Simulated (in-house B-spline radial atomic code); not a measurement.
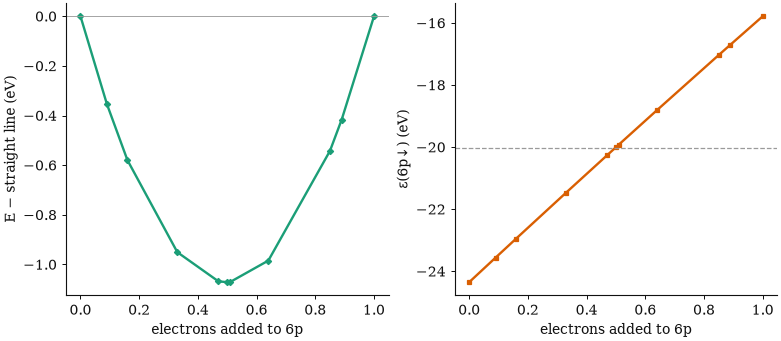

The calculation used an in-house B-spline radial code at this level: scalar-relativistic (spin-free one-electron X2C) BP86, spin-polarised, spherical fractional occupations, Fermi nucleus, basis-set limit. The occupation of the 6p shell is varied from Rn²⁺ ([Xe] 4f14 5d10 6s2 6p4 (high spin)) to Rn⁺ ([Xe] 4f14 5d10 6s2 6p5 (high spin)), with spherical fractional occupations. The plot shows the total energy less the straight line between the end points, and the eigenvalue of 6p↓ (the dashed line is minus the energy to take the whole electron out).

### Is the energy convex or concave in the occupation, and by how much?

The curve is convex (below the straight line), with the largest deviation among the points computed, −1.07 eV, at 0.5. The end points differ by 20.0 eV, the energy to take the electron out. The eigenvalue, which is the slope of the energy (Janak's theorem), moves from −24.4 eV at 0 to −15.8 eV at 1; for a straight line it would stay constant, and a parabola would sag by an eighth of this change, scaled to a whole electron, 1.07 eV. Convexity is the mark of the delocalisation error, which puts fractional charges too low; for p, d and f shells the spherical spreading of the fraction adds to it.

Cost: 11 timed runs behind this needed 0.21 to 0.31 s of wall time each (median 0.21 s), on one thread (processor not recorded).
